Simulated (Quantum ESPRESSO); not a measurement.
# Infrared lines of MgS

Niningerite (MgS), cubic, space group Fm3̄m (No. 225), with a = 5.132 Å. Zone-centre modes computed with LDA in Quantum ESPRESSO (a plane-wave cutoff of 1143 eV and 8 × 8 × 8 k-points), at the computed lattice constants. Each line is drawn with a width of 12 cm⁻¹, chosen for the plot; the lines are those of transverse modes, and the longitudinal ones of polar modes lie higher.

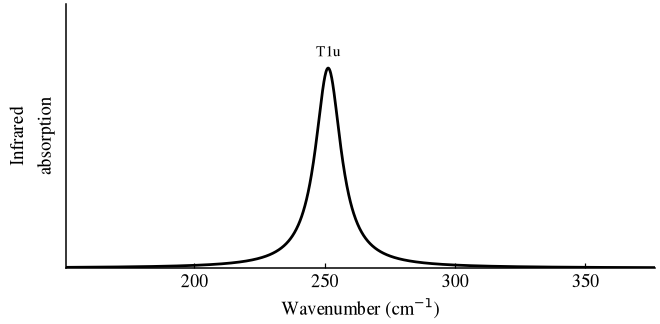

With two atoms in the primitive cell there are 3 optical modes. The two transverse ones lie at 251.4 cm⁻¹; the longitudinal one is lifted by its electric field.

Measured cost of this study's runs, whether or not they are used above (LDA, MgS, 2 atoms, k-mesh 8×8×8, cutoff 84 Ry), on shared hosts:

| program | run | hardware | wall time |
| --- | --- | --- | --- |
| Quantum ESPRESSO's pw.x | SCF | 4 MPI ranks of Arm Neoverse V2 | 6.7 s |
| Quantum ESPRESSO's ph.x | phonons by linear response | 4 MPI ranks of Arm Neoverse V2 | 5.2 min |
| Quantum ESPRESSO's dynmat.x | zone-centre modes, IR and Raman | 1 thread of Arm Neoverse V2 | 0.45 s |

Each time is that of one step. Some steps read the files of earlier runs, which need not all be listed here.

[This study's Quantum ESPRESSO runs used a patched development version (8.0dev).]
